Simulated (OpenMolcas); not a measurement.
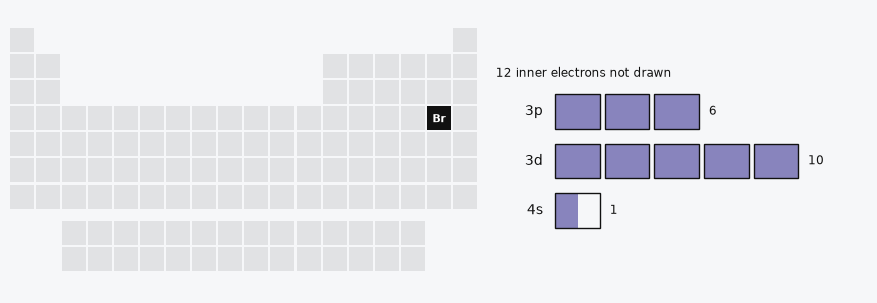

Fig. 1: Left, the place of bromine in the periodic table; right, the outer shells of the leading configuration of the lowest level: a box for each of the 2l + 1 orbitals, shaded by the share of the shell that is filled, with the electron count at the right.

**Multiconfigurational calculation, with input and output: Br⁶⁺**

System: Br⁶⁺.
Method: state-averaged CASSCF, active space 1 electron in the shells 4s 4p, basis ANO-R2, X2C scalar Hamiltonian, spin-orbit coupling by RASSI with atomic mean-field integrals (OpenMolcas).

**The input**
```
&GATEWAY
Coord
1

Br 0.0 0.0 0.0
Basis=ANO-R2
Group=XYZ
NoMove
AngMom=0.0 0.0 0.0
AMFI
&SEWARD
&RASSCF
FileOrb=start.orb
Symmetry=1
Spin=2
nActEl=1 0 0
Inactive=8 6
Ras2=1 3
CIRoot=1 1 1
SDav=1
CIMx=300
Iter=120 100
PrWF=0.3
OrbListing=Nothing
MaxOrb=0
Atom
>>> COPY $Project.JobIph JOB001
&RASSCF
FileOrb=start.orb
Symmetry=2
Spin=2
nActEl=1 0 0
Inactive=8 6
Ras2=1 3
CIRoot=3 3 1
SDav=3
CIMx=300
Iter=120 100
PrWF=0.3
OrbListing=Nothing
MaxOrb=0
Atom
>>> COPY $Project.JobIph JOB002
&RASSI
NrOfJobIphs=2 1 3
1
1 2 3
IphNames
JOB001
JOB002
EJob
SpinOrbit
DIPRint=1.0
SOCoupling=1000.0
Subsets=2
MEES
Property=10
'ANGMOM' 1 'ANGMOM' 2 'ANGMOM' 3 'MLTPL  1' 1 'MLTPL  1' 2 'MLTPL  1' 3
'AMFI' 1 'AMFI' 2 'AMFI' 3 'MLTPL  2' 6
SOProperty=3
'ANGMOM' 1 'ANGMOM' 2 'ANGMOM' 3
```

The file start.orb holds starting orbitals from an earlier step. A driver script formed the levels outside the program, from RASSI's spin-orbit matrix and the active-space energies, averaged over the components of each term or state.

**Log (extracts)**
```
--- SEWARD ---
Basis set label: BR.ANO-R...6S5P4D2F1G.

      Electronic valence basis set:
      ------------------
      Associated Effective Charge  35.000000 au
      Associated Actual Charge     35.000000 au
      Nuclear Model: Finite nucleus - Gaussian distribution
        Gaussian exponent, Xi/bohr**(-2):  2.43055E+08

      Shell  nPrim  nBasis  Cartesian Spherical Contaminant
         s      21       6        X
         p      15       5        X
         d       9       4                 X
         f       7       2                 X
         g       5       1                 X
                  Relativistic X2C integrals
                  Atomic mean-field integrals
--- RASSCF ---
Wave function specifications:
      -----------------------------

      Number of closed shell electrons          28
      Number of electrons in active shells       1
      Max number of holes in RAS1 space          0
      Max nr of electrons in RAS3 space          0
      Number of inactive orbitals               14
      Number of active orbitals                  4
      Number of secondary orbitals              46
      Spin quantum number                      0.5
      State symmetry                             1
Orbital specifications:
      -----------------------

      Symmetry species                           1   2
                                                ag  au
      Frozen orbitals                            0   0
      Inactive orbitals                          8   6
      Active orbitals                            1   3
      RAS1 orbitals                              0   0
      RAS2 orbitals                              1   3
      RAS3 orbitals                              0   0
      Secondary orbitals                        26  20
      Deleted orbitals                           0   0
      Number of basis functions                 35  29
      Number of CSFs                             1
      Number of root(s) required                 1
      Iter CI   SX   CI       RASSCF       Energy    max ROT     max BLB   max BLB  Level Ln srch  Step   QN
          iter iter root      energy       change     param      element    value   shift minimum  type update
 Nr of preliminary CI iterations:   1
 ###############################################################################
 ###############################################################################
 ###                                                                         ###
 ###                                                                         ###
 ###    WARNING: Problems in orbital optimization.                           ###
 ###                                                                         ###
 ###                                                                         ###
 ###############################################################################
 ###############################################################################
  Warning: In symmetry  2, orbital p=   7 has diagonal density matrix element D(p,p) close to zero. D(p,p)=  0.000000E+00
  Warning: In symmetry  2, orbital p=   8 has diagonal density matrix element D(p,p) close to zero. D(p,p)=  0.000000E+00
        ...
  Warning: In symmetry  2, orbital p=   7 has diagonal density matrix element D(p,p) close to zero. D(p,p)=  0.000000E+00
  Warning: In symmetry  2, orbital p=   8 has diagonal density matrix element D(p,p) close to zero. D(p,p)=  0.000000E+00
  Warning: In symmetry  2, orbital p=   9 has diagonal density matrix element D(p,p) close to zero. D(p,p)=  0.000000E+00
        4   1    1    1  -595.10016418    9.09E-13   0.00E+00    7  26 1 -3.74E-08   0.50   0.00    SX    NO
      Convergence after  4 iterations
        5   1    1    1  -595.10016418    1.82E-12   0.00E+00    7  26 1 -3.74E-08   0.50   0.00    SX    NO
      Natural orbitals and occupation numbers for root  1
      sym 1:   1.000000
      sym 2:   0.000000   0.000000   0.000000
::    RASSCF root number  1 Total energy:  -2595.10016418
--- RASSCF ---
Wave function specifications:
      -----------------------------

      Number of closed shell electrons          28
      Number of electrons in active shells       1
      Max number of holes in RAS1 space          0
      Max nr of electrons in RAS3 space          0
      Number of inactive orbitals               14
      Number of active orbitals                  4
      Number of secondary orbitals              46
      Spin quantum number                      0.5
      State symmetry                             2
Orbital specifications:
      -----------------------

      Symmetry species                           1   2
                                                ag  au
      Frozen orbitals                            0   0
      Inactive orbitals                          8   6
      Active orbitals                            1   3
      RAS1 orbitals                              0   0
      RAS2 orbitals                              1   3
      RAS3 orbitals                              0   0
      Secondary orbitals                        26  20
      Deleted orbitals                           0   0
      Number of basis functions                 35  29
      Number of CSFs                             3
      Number of root(s) required                 3
      Iter CI   SX   CI       RASSCF       Energy    max ROT     max BLB   max BLB  Level Ln srch  Step   QN
          iter iter root      energy       change     param      element    value   shift minimum  type update
 Nr of preliminary CI iterations:   1
 ###############################################################################
 ###############################################################################
 ###                                                                         ###
 ###                                                                         ###
 ###    WARNING: Problems in orbital optimization.                           ###
 ###                                                                         ###
 ###                                                                         ###
 ###############################################################################
 ###############################################################################
  Warning: In symmetry  1, orbital p=   9 has diagonal density matrix element D(p,p) close to zero. D(p,p)=  0.000000E+00
      Total energies have been shifted. Add                -2000.00 au
        ...
 ###############################################################################
 ###############################################################################
  Warning: In symmetry  1, orbital p=   9 has diagonal density matrix element D(p,p) close to zero. D(p,p)=  0.000000E+00
        4   1    1    0  -594.49994323   -1.36E-12   0.00E+00    6  22 1 -2.85E-08   0.50   0.00    SX    NO
      Convergence after  4 iterations
        5   1    1    0  -594.49994323    1.82E-12   0.00E+00    6  22 1 -2.85E-08   0.50   0.00    SX    NO
      Natural orbitals and occupation numbers for root  1
      sym 1:   0.000000
      sym 2:   1.000000   0.000000   0.000000
      Natural orbitals and occupation numbers for root  2
      sym 1:   0.000000
      sym 2:   0.000000   0.000000   1.000000
      Natural orbitals and occupation numbers for root  3
      sym 1:   0.000000
      sym 2:   0.000000   1.000000   0.000000
::    RASSCF root number  1 Total energy:  -2594.49994323
::    RASSCF root number  2 Total energy:  -2594.49994323
::    RASSCF root number  3 Total energy:  -2594.49994323
--- RASSI ---
SPIN-FREE ENERGIES:
  (Shifted by EMIN (a.u.) =      -2595.1001641788)

 SF State       Relative EMIN(au)   Rel lowest level(eV)    D:o, cm**(-1)      L_eff

     1             0.0000000000        0.0000000000              0.0000         0.0
     2             0.6002209452       16.3328439737         131733.2707         1.0
     3             0.6002209452       16.3328439737         131733.2707         1.0
     4             0.6002209452       16.3328439737         131733.2707         1.0
     Dipole printing threshold changed to   1.00000000E+00

++ Dipole transition strengths (spin-free states):
   -----------------------------------------------
     for osc. strength at least  1.00000000E+00

  ( Max oscillator strength is only   0.30518686842512427      )
--
Eigenvalues of complex Hamiltonian:
   -----------------------------------
  (Shifted by EMIN (a.u.) =      -2595.1001641788)

 SO State       Relative EMIN(au)   Rel lowest level(eV)    D:o, cm**(-1)     J-value

     1             0.0000000000        0.0000000000              0.0000         0.4
     2             0.0000000000        0.0000000000              0.0000         0.4
     3             0.5790314885       15.7562494831         127082.7225         0.4
     4             0.5790314885       15.7562494831         127082.7225         0.4
     5             0.6108156736       16.6211412190         134058.5448         1.0
     6             0.6108156736       16.6211412190         134058.5448         1.0
     7             0.6108156736       16.6211412190         134058.5448         1.3
     8             0.6108156736       16.6211412190         134058.5448         1.3
Weights of the five most important spin-orbit-free states for each spin-orbit state.

 SO State  Total energy (au)           Spin-free states, spin, and weights
 -------------------------------------------------------------------------------------------------------
    1         0.000000       1 0.5  1.0000    4 0.5  0.0000    3 0.5  0.0000    2 0.5  0.0000
    2         0.000000       1 0.5  1.0000    4 0.5  0.0000    3 0.5  0.0000    2 0.5  0.0000
    3         0.579031       3 0.5  0.3333    2 0.5  0.3333    4 0.5  0.3333    1 0.5  0.0000
    4         0.579031       3 0.5  0.3333    2 0.5  0.3333    4 0.5  0.3333    1 0.5  0.0000
    5         0.610816       4 0.5  0.6667    3 0.5  0.1667    2 0.5  0.1667    1 0.5  0.0000
    6         0.610816       4 0.5  0.6667    3 0.5  0.1667    2 0.5  0.1667    1 0.5  0.0000
    7         0.610816       3 0.5  0.5000    2 0.5  0.5000    4 0.5  0.0000    1 0.5  0.0000
    8         0.610816       3 0.5  0.5000    2 0.5  0.5000    4 0.5  0.0000    1 0.5  0.0000
 -------------------------------------------------------------------------------------------------------
```

**Spin-orbit levels, grouped by J and assigned**

| Configuration | Level | E (eV) | LS purity (%) | Landé g |
| --- | --- | --- | --- | --- |
| 4s | ²S₁/₂ | 0 | 100 | 2.002 |
| 4p | ²P°₁/₂ | 15.76 | 100 | 0.666 |
| 4p | ²P°₃/₂ | 16.62 | 100 | 1.334 |

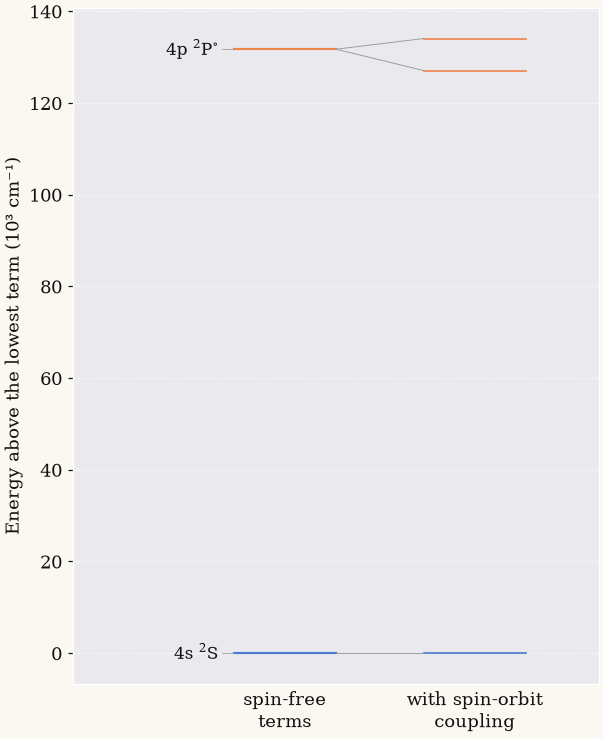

Fig. 2: Terms of Br⁶⁺ (bromine, Z = 35) without and with spin-orbit coupling; the J values are left off. 4s ²S (at 0) gives the one level J = 1/2; 4p ²P° (at 132,000 cm⁻¹) splits over 6,980 cm⁻¹ into J = 1/2, 3/2 from the bottom up (normal). The ground level lies 0 below the lowest term.

**Key numbers**

- outcome: converged
- lowest level: 4s ²S₁/₂
- first excited level: 4p ²P°₁/₂, 127,083 cm⁻¹
- energy of the lowest spin-free term: −2595.10016 hartree
- energy of the lowest spin-orbit level: −2595.10016 hartree
- largest spread among components of a term: 0.0 cm⁻¹
- hardware: 1 CPU thread, shared host
- wall time: 5.2 s
